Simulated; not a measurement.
# Formation energy of Ca_i in CaZnC₂O₆

A Ca interstitial, placed in a void with 5 neighbours (Ca_i) in CaZnC₂O₆ (R3̄), in a supercell of 80 atoms. The energies are PBEsol results of an electronic-structure code. Formation energies are given with chemical potentials of the pure elements. For Ca this is the Ca-rich limit, where the defect costs the least; other conditions shift all charge states alike. Each straight piece belongs to one charge state, whose charge is the slope; dots mark the transition levels.

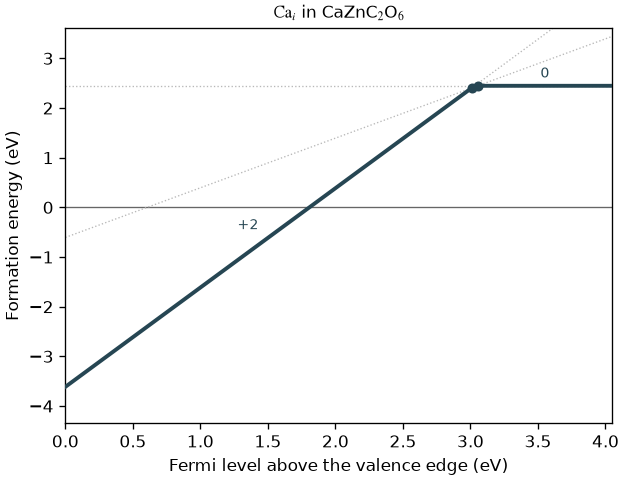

As the Fermi level rises through the gap, the lowest state goes +2 → +1 → 0. The transition levels are ε(+2/+1) = 3.01 eV and ε(+1/0) = 3.05 eV above the valence edge. The range of +1 is narrower than the shift that the finite-size corrections give these levels, so it is uncertain. The formation energy is negative below about 1.8 eV; the crystal would take up the defect until the Fermi level leaves that range.

```
charge state  formation energy at the valence edge (eV)  at the conduction edge (eV)
          +2                                      −3.61                         4.48
          +1                                      −0.61                         3.44
           0                                       2.45                         2.45
```

Charge states from +2 to −1 were run. In charge state −1 carriers would sit in a band of the host, so it is left out. Only this site was run; in some charge states another one may be lower. The corrections for finite cell size reach 1.37 eV. The gap of 4.05 eV is that of PBEsol, which is as a rule too small; with a hybrid functional levels can move by an eV or more too. The host's structure is taken as given; whether CaZnC₂O₆ has it at room conditions isn't tested.

Values given without a source come from calculations.

Measured cost of this study's runs, whether or not they are used above, all on 4 threads of Arm Neoverse V1, shared host:

| run | level | formula | atoms | charge | k-mesh | cutoff | runs | wall time |
| --- | --- | --- | --- | --- | --- | --- | --- | --- |
| relaxation of atoms | PBEsol, spin-polarised | Ca9Zn8C16O48 | 81 | -1 | 1×1×1 | 420 eV | 1 | 18 min |
| relaxation of atoms | PBEsol | Ca9Zn8C16O48 | 81 | 0 | 1×1×1 | 420 eV | 1 | 4.2 min |
| relaxation of atoms | PBEsol, spin-polarised | Ca9Zn8C16O48 | 81 | +1 | 1×1×1 | 420 eV | 1 | 15 min |
| relaxation of atoms | PBEsol | Ca9Zn8C16O48 | 81 | +2 | 1×1×1 | 420 eV | 1 | 4.4 min |
| relaxation of atoms | PBEsol | CaZnC2O6 | 80 | 0 | 1×1×1 | 420 eV | 1 | 18 s |
| SCF and bands | PBEsol | CaZnC2O6 | 10 | 0 | 7×7×7 | 420 eV | 2 | 13 s each |
| SCF and fields at the nuclei, from a saved state | PBEsol, spin-polarised | Ca9Zn8C16O48 | 81 | -1 | 2×2×2 | 420 eV | 1 | 4.6 min |
| SCF, from a saved state | PBEsol | Ca9Zn8C16O48 | 81 | 0 | 2×2×2 | 420 eV | 4 | 1.7 to 2.6 min each |
| SCF and fields at the nuclei, from a saved state | PBEsol, spin-polarised | Ca9Zn8C16O48 | 81 | +1 | 2×2×2 | 420 eV | 1 | 4.7 min |
| SCF, from a saved state | PBEsol | Ca9Zn8C16O48 | 81 | +2 | 2×2×2 | 420 eV | 1 | 1.9 min |
| SCF | PBEsol | CaZnC2O6 | 80 | 0 | 2×2×2 | 420 eV | 1 | 30 s |
| place-levels (post-processing) | PBEsol | Ca9Zn8C16O48 | 81 | 0 | – | – | 1 | 0.58 s |

Each time is that of one step. Some steps read the files of earlier runs, which need not all be listed here.
